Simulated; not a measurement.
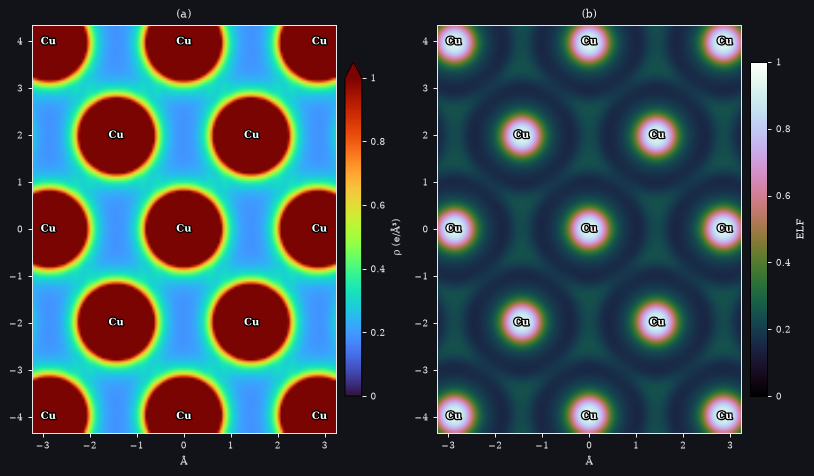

Figure 1: Cu. (a) valence pseudo-density; (b) electron localisation function on the (101) plane of the conventional cell.

Space group I4/mmm; a structure from a database of computed crystals, not necessarily the ambient phase; computed pressure about 7 GPa in this cell.

The calculation used Kohn-Sham DFT of a periodic cell, HSE06, built-in PAW.

The density is the valence pseudo-density of a PAW calculation; it isn't the true density close to the nuclei.

> What do the fields say about this system?

- The section cuts through Cu sites.
- Cu–Cu (2.46 Å): ρ at the midpoint is about 0.29 e/Å³; the ELF is about 0.20 at the midpoint (no shared electron pair shows on this line).
- Between the atoms the lowest density in this plane is 0.19 e/Å³.
- The features right at Cu lie inside the PAW spheres, where the map follows smoothed inner orbitals and isn't to be read closely.

> Does the calculation give a band gap?

It is gapless in this calculation (a metal or semimetal).

Time and hardware: the HSE06 band structure behind this took 32 s of wall time on one NVIDIA H100 GPU, with 2 threads of AMD EPYC 7R13 (Zen 3). The host was shared, and the program was a development build.
